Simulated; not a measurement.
# Lattice vibrations of InP along high-symmetry lines

InP in the cubic space group F4̄3m, with a = 5.827 Å. Frequencies computed with LDA by density-functional perturbation theory on 4 × 4 × 4 wavevectors (a plane-wave cutoff of 420 eV and 12 × 12 × 12 k-points), at the computed lattice constants. Acoustic and optical branches have colours of their own. The density of states beside it is slightly smoothed.

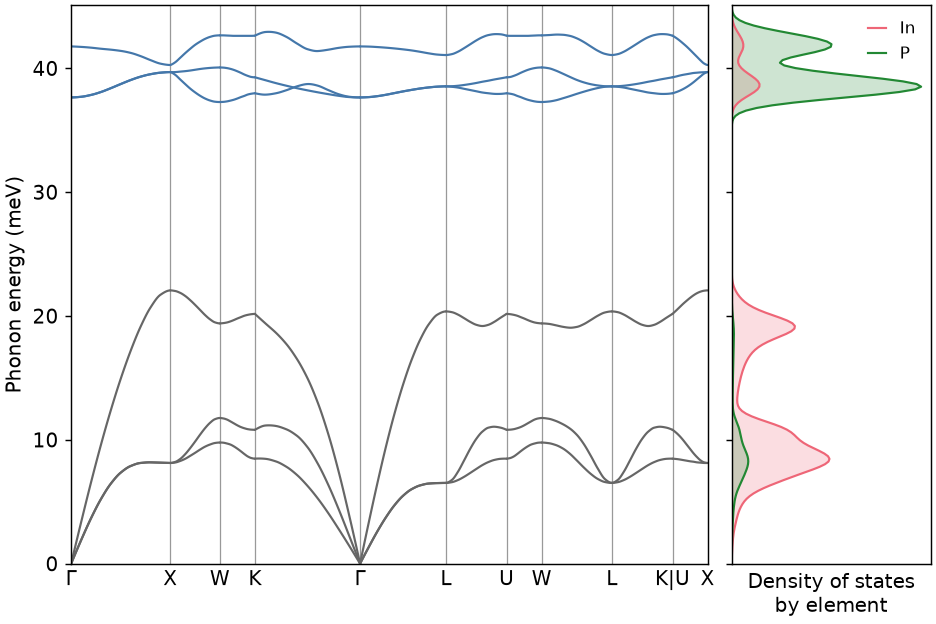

On the lines shown the spectrum ends at 42.9 meV, between K and Γ, about 10 % of the way from K. A gap from 22.1 to 37.3 meV parts the acoustic from the optical branches. In has most of the kinetic energy under the gap (about 90 %), P over it (about 90 %). With these modes the heat capacity at 300 K is 90 % of the Dulong–Petit value. The zero-point energy comes to 38.5 meV per atom. Close to Γ the long-range electric field of the longitudinal optical vibrations matters: towards X the highest mode starts at 41.8 meV, while without that field no zone-centre mode would lie above 37.7 meV.

| point | frequencies (meV) |
| --- | --- |
| Γ | 0.0 (3×), 37.7 (2×), 41.8 |
| X | 8.1 (2×), 22.1, 39.7 (2×), 40.3 |
| W | 9.8, 11.8, 19.4, 37.3, 40.1, 42.7 |
| K | 8.5, 10.8, 20.2, 38.0, 39.3, 42.6 |
| L | 6.5 (2×), 20.4, 38.5 (2×), 41.1 |
| U | 8.5, 10.8, 20.2, 38.0, 39.3, 42.6 |

Cost of the run (DFPT phonons, LDA, InP, 2 atoms, k-mesh 12×12×12, cutoff 420 eV, q-mesh 4×4×4): 11 s of wall time on 1 × NVIDIA GB200 with 16 threads of Arm Neoverse V2, shared host.
